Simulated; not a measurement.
# Charge state −1 of H_i (bond centre, by Cl) in CsGeCl3 (R3m), part 2 of 2

Aim: the structure, spin and electronic states of H_i (bond centre, by Cl) in CsGeCl3 (R3m) with charge −1. The model is a cell of 40 host atoms with 1 H put in.

Plane-wave PAW DFT, PBEsol; relaxation and single points of a defect supercell at fixed charge in a uniform background.

So far: Set-up; Relaxing the atoms, PBEsol.

## (2) Relaxing the atoms, PBEsol (continued)

Level of this step: plane-wave PAW DFT, PBEsol; relaxation of all atoms of a defect supercell at fixed charge in a uniform background.

The steps of the relaxation (22 of 28):

```csv
step,energy less that of the first step (eV),largest force component (eV/Å)
1,0.0000,16.2808
2,-3.7996,5.5795
4,-5.4817,0.5186
5,-5.6031,0.6541
6,-5.7402,0.3189
7,-5.9082,0.2851
9,-6.1716,0.1646
10,-6.2567,0.3900
11,-6.3295,0.4888
13,-6.7626,0.4750
14,-6.6700,1.0290
15,-6.8293,0.1476
16,-6.8614,0.1155
18,-6.9073,0.1622
19,-6.9266,0.0710
20,-6.9423,0.1473
22,-6.9519,0.0365
23,-6.9542,0.0528
24,-6.9557,0.0308
25,-6.9570,0.0464
27,-6.9584,0.0306
28,-6.9586,0.0147
```

Relaxation step 14 was tried and not accepted.

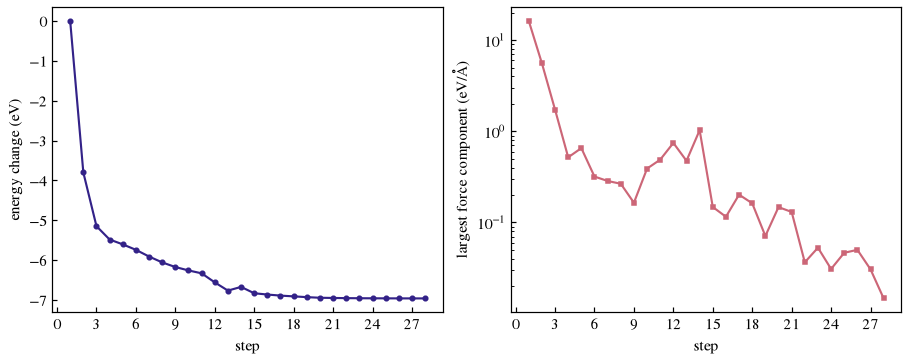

Energy and largest force along the relaxation.

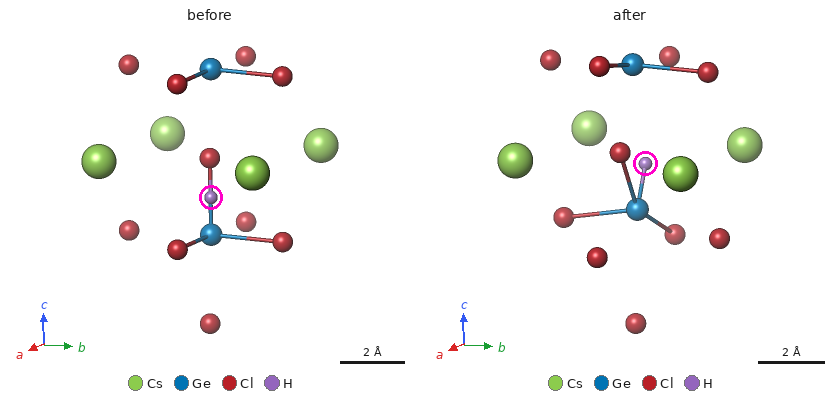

Before and after: the atoms that start within 5 Å of the centre. H41, which moves most, is ringed if it is among them. Bonds to atoms that aren't drawn are left out.

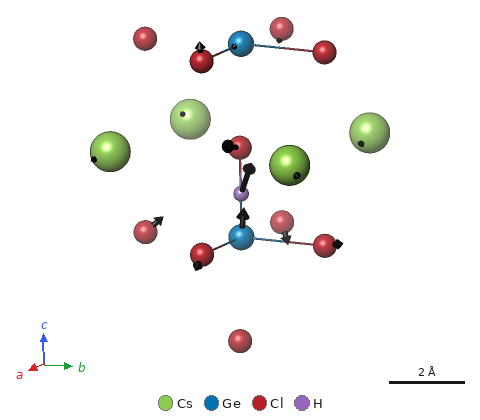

Displacements in the relaxation from the typed sites near the centre, scaled, the mean shift taken out; the longest in the cell stands for 1.68 Å. Bonds to atoms that aren't drawn are left out.

The atoms that moved most (Å, from the sites as typed, ahead of the random displacement, the mean shift of all atoms taken out):

```csv
atom,dx,dy,dz,length
H41,-0.828,-1.306,-0.657,1.680
Cl13,0.784,0.287,0.842,1.185
Ge12,-0.221,-0.755,0.031,0.787
Cl4,-0.354,-0.201,0.283,0.496
Cl35,-0.058,0.470,-0.102,0.484
Cl20,0.067,-0.296,0.284,0.415
Cl15,0.206,0.328,0.014,0.388
Cl14,-0.260,0.101,0.269,0.387
```

The largest force component ends at 0.0147 eV/Å, within the tolerance of 0.02 eV/Å. The energy fell by 6.96 eV, counted from the randomly displaced start.

Neighbours of H41 at the end:

```csv
atom,distance (Å)
Ge12,1.640
Cl13,2.729
Cl35,2.745
Cs21,2.866
Cl4,3.007
Cs31,3.106
Cl40,3.415
Ge17,3.790
```

Among the bonds that opened: Cl15–Ge12 2.43 to 3.30 Å.

## (3) Single point

The relaxed structure is kept and the sampling changed to a 2×2×2 shifted mesh. This run also reports how far each state near the gap is spread.

The sampling is now a 2×2×2 shifted mesh.

Input file qm1.point/input.yaml:

```yaml
crystal:
  checkpoint: "../qm1.relax.run"
  host: checkpoint
total_charge: -1
basis:
  ecutwfc: 420
  xc_grid: 2
hamiltonian:
  xc: pbesol
kpoints:
  mp_grid: { grid: [2, 2, 2], shift: [0.5, 0.5, 0.5] }
scf:
  occupations: { method: fermi_dirac, width: 0.01 }
  max_iter: 60
output:
  forces: true
  eigenvalues: true
  charged_corrections:
    epsilon: [5.05, 5.05, 4.92]
    static_epsilon: [20.45, 20.45, 16.14]
    defect_position: [0.253061, 0.753061, 0.366043]
  eigenstates: { localisation: true }
  populations: true
  band_densities: [{ bands: [v1, v1] }, { bands: [c1, c1] }]
  write_density: true
  write_potential: true
  volumetric_format: npy
checkpoint:
  read: "../qm1.relax.run"
  write: "../qm1.point.run"
  compress: false
  write_wavefunctions: false
  write_every: 100000
```

Command:

```bash
$ dft run input.yaml --threads 4 --pin off --max-ram 6594MiB --backend cpu --events-out ev --progress --plain --runs-dir out
```

Numbers of over 12 decimals in the logs are rounded to 6 here.

What it wrote:

```text
[...]
crystal.checkpoint: the structure is that of <dir>, a `relax` run, at its step 28: its result, under pbesol at a charge of -1 e; 41 atoms read, 0 with a starting moment; crystal.structure_sha256 for this input is
[...]
Crystal: 41 atoms, lattice volume = 1181.649 Å³
Basis set: ecut = 420 eV, 23073 PW (Γ), exchange–correlation on 144×144×144 points (8 copies of the dense FFT grid, shifted against one another)
Bands: 218, of which v1, the nominal top of the filled ones, is band 177 counted from 1 (176 counted from 0)
Symmetry: 1 space group operations
[...]
k-points: 4 of 8 (time reversal used)
[...]
iter 1 solved again at ethr=9.60e-7 eV; its pass at ethr=3.10e-3 eV (dr2=3.40e-3 eV) is discarded
[...]
SCF iter   6: F=-104237.484563 eV  HF=-104237.484563 eV  |F-HF|=1.34e-8  |Δ(HF+E_count)|=   8.09e-8  Δρ=1.10e-6  dr2=1.95e-8  ethr=2.82e-11  ⟨swp⟩=13.2  Hψ=7739  notcnv=0
SCF 1 converged in 6 iterations: F = -104237.484563 eV  dr2 = 1.95e-8
[...]
SCF converged after 6 iterations
Free energy (F): -104237.484563 eV
[...]
Internal energy: -104237.484563 eV  (E = F + TS)
E sigma→0 (E₀):  -104237.484563 eV
Fermi energy:    5.532563 eV
[...]
--- Forces (eV/Å), atoms counted from 1 ---
  atom   1  Cs     0.00051473     0.00205458    -0.00203446
  atom   2  Ge    -0.00782752    -0.01095943     0.00454285
  [... 1 atom left out ...]
  atom   4  Cl    -0.00561923     0.00369273    -0.00723710
  [... 7 atoms left out ...]
  atom  12  Ge    -0.01024597    -0.02473503     0.01175862
  atom  13  Cl    -0.01171315     0.00100102     0.00325029
  atom  14  Cl     0.00066254    -0.00368323    -0.00029412
  atom  15  Cl     0.00157749    -0.00421898    -0.01274222
  [... 1 atom left out ...]
  atom  17  Ge     0.00085837    -0.01263287     0.00193805
  atom  18  Cl    -0.00283848     0.00951272     0.00198303
  [... 12 atoms left out ...]
  atom  31  Cs     0.00246854     0.00234770    -0.00113850
  [... 3 atoms left out ...]
  atom  35  Cl     0.01116697     0.02160719    -0.01437781
  [... 5 atoms left out ...]
  atom  41  H      0.01358323     0.00688562     0.00193705
  max |Σ_I F_I| component: 2.32e-5 eV/Å
[...]
F Makov-Payne    = n/a  (the rows are of the electrons' constant alone; dft place-levels tells what screens the charge)
[...]
--- Band table (eV) ---
[...]
[... further k-points left out ...]
--- Löwdin populations: 41 sites ---
  site symbol       q [e]
     0     Cs      8.2224
     1     Ge     13.5756
  [... 1 atom left out ...]
     3     Cl      7.3722
  [... 7 atoms left out ...]
    11     Ge     13.7622
    12     Cl      7.4149
    13     Cl      7.3513
    14     Cl      7.4133
  [... 1 atom left out ...]
    16     Ge     13.5558
    17     Cl      7.4269
  [... 12 atoms left out ...]
    30     Cs      8.2111
  [... 3 atoms left out ...]
    34     Cl      7.4274
  [... 5 atoms left out ...]
    40      H      1.1715
  spilling = 0.003779 (of n_electrons = 354.000000)
--- Band densities, each state counted as filled ---
  window                                       electrons  max residual (eV)  cut levels
  bands: [v1, v1]                               2.000000             3.4e-9           0
  bands: [c1, c1]                               2.000000             2.5e-4           0
```

The job ended after 79 s (4 threads of Arm Neoverse V1, shared host; peak memory 4.4 GiB).

In the SCF lines HF is the Harris–Foulkes energy and dr2 the Hartree energy of the density residual, in eV; the loop may stop once dr2 is under the threshold and the program's other checks hold. Hψ counts applications of the Hamiltonian.

Under PBEsol at a 2×2×2 shifted mesh the largest force component on this structure is 0.02 eV/Å.

States next to the filling edge at the first k-point, on the run's own zero (eigenstates.tsv). The participation number counts the atoms that a state is spread over, of 41; bands count from 0.

```csv
spin,band,energy (eV),occupation,participation,largest share on,share
both,171,2.925,2.00,24.3,Ge27,0.09
both,172,3.153,2.00,13.3,Cl13,0.16
both,173,3.425,2.00,21.9,Ge2,0.12
both,174,3.667,2.00,26.3,Ge32,0.07
both,175,3.739,2.00,18.8,Ge17,0.12
both,176,4.316,2.00,9.5,Ge12,0.25
both,177,6.744,0.00,12.8,Ge22,0.16
both,178,6.770,0.00,16.5,Ge27,0.13
both,179,7.035,0.00,19.1,Ge22,0.11
both,180,7.075,0.00,16.5,Ge2,0.13
both,181,7.125,0.00,16.9,Ge7,0.12
```

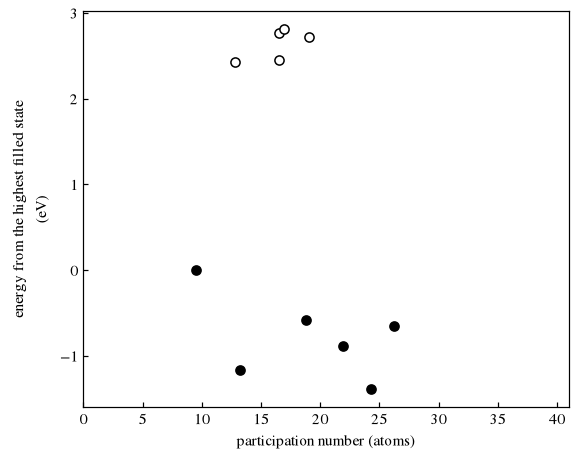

States next to the filling edge at the first k-point: energy against spread. Filled marks are occupied, open marks empty.

Under PBEsol at the first k-point of a 2×2×2 shifted mesh, the highest filled state is spread over 9 of 41 atoms, and the lowest empty one, 2.43 eV above it, is spread over 13 of 41 atoms.

Löwdin populations of the atoms near the centre, and their excess over far atoms of the same element, which can also hold differences between inequivalent host sites (the log counts sites from 0):

```csv
atom,distance from the centre (Å),electrons,excess
Ge12,0.72,13.762,0.199
H41,1.68,1.172,-
Cl13,1.85,7.415,0.047
Cl4,2.70,7.372,0.005
Cl14,3.05,7.351,-0.016
Cl15,3.11,7.413,0.046
Cl35,3.25,7.427,0.060
Cs31,3.90,8.211,-0.013
```

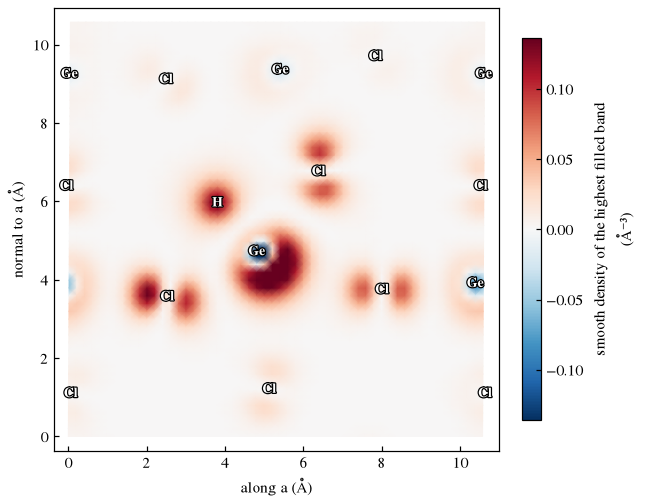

Smooth density of the highest filled band in the ac plane at fractional y = 0.753, through the centre, with atoms of Ge and Cl and H within 0.45 Å of it.

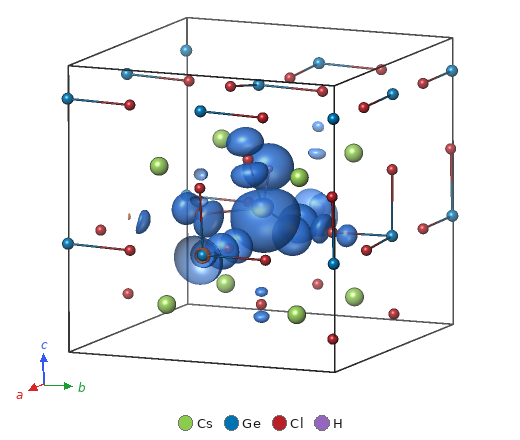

Surfaces of smooth density of the highest filled band = ±0.019 Å⁻³, which hold about 50 % of the integral of its size. The two colours are the two signs. Bonds to atoms that aren't drawn are left out.

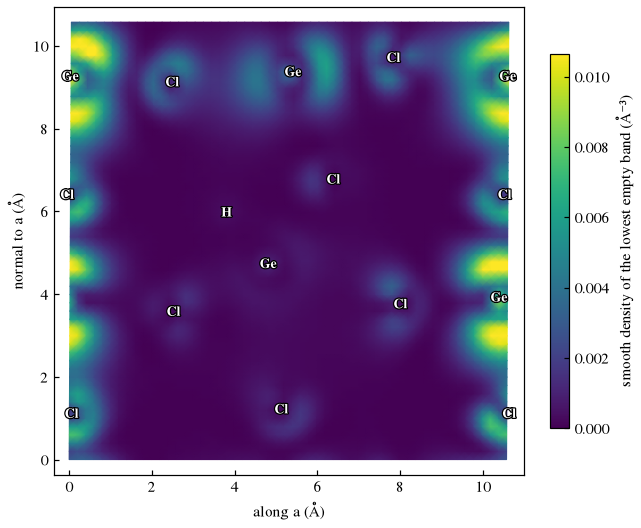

Smooth density of the lowest empty band in the ac plane at fractional y = 0.753, through the centre, with atoms of Ge and Cl and H within 0.45 Å of it.

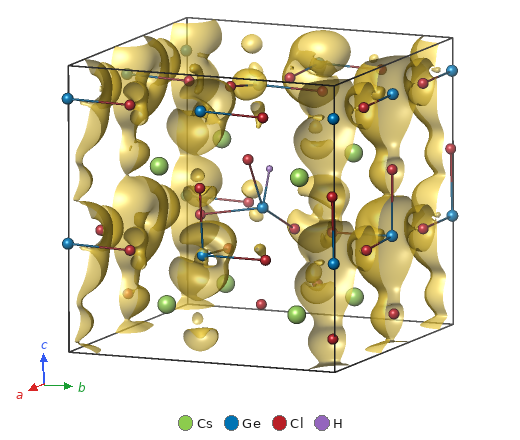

Surface of smooth density of the lowest empty band = 0.0045 Å⁻³, which holds about 70 % of the integral of its size. Bonds to atoms that aren't drawn are left out.

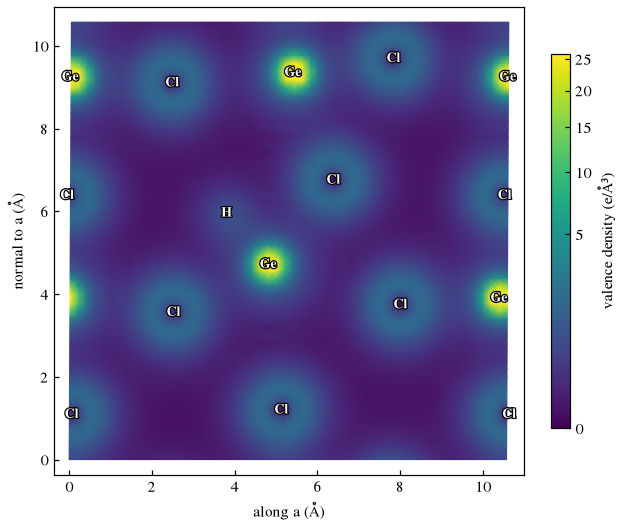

Valence density in the ac plane at fractional y = 0.753, through the centre, with atoms of Ge and Cl and H within 0.45 Å of it. It is the smooth field of the valence electrons, not physical close to the nuclei. The colour scale is stretched toward low values.

## (4) What came out

```
charge                                                                 : −1
total moment                                                           : none, the run has no spin polarisation
energy gained in the first finished relaxation of this state as set up : 6.96 eV, from the start as set up
largest displacement from the places given at the start                : 1.68 Å
neighbours of H41                                                      : Ge 1.64, Cl 2.73, Cl 2.75, Cs 2.87, Cl 3.01, Cs 3.11 Å
highest filled state at the first k-point                              : spread over 9 of 41 atoms
lowest empty state at the first k-point                                : 2.43 eV above it, spread over 13 of 41 atoms
```

In words: At charge −1 the cell relaxes by 6.96 eV from its start (a figure that depends in part on that start) in its first finished relaxation; after the last one (PBEsol) atoms stand up to 1.68 Å from the places given at the start; at the first k-point the highest filled state is spread over 9 of 41 atoms and the lowest empty one lies 2.43 eV above it. The energy fell by 6.959 eV from the randomly displaced start; against the sites as typed, H41 ends farthest off, by 1.68 Å, once the mean shift is taken out. H41 ends 1.68 Å from where it was put, so the defect's name tells the start alone. What this leaves open: PBEsol makes the gap too small and tends to spread out bound carriers; spin–orbit coupling, which can matter with heavy atoms, is left out.

[Logs are printed without paths, hosts, clocks, repeated set-up lines and the standing remarks that a program may print on its own settings, such as how far it seeks lower states.]

[Hosts, paths, dates, database ids (printed as entryN), source tags and the programs' standing remarks are cut or masked in the printed files.]

[A defect's name tells the site on which it was built; relaxed atoms can leave that site.]

[For some hosts the program warned that the k-mesh of the response run may be too coarse for force constants and the static dielectric constant; such warnings are not shown here.]
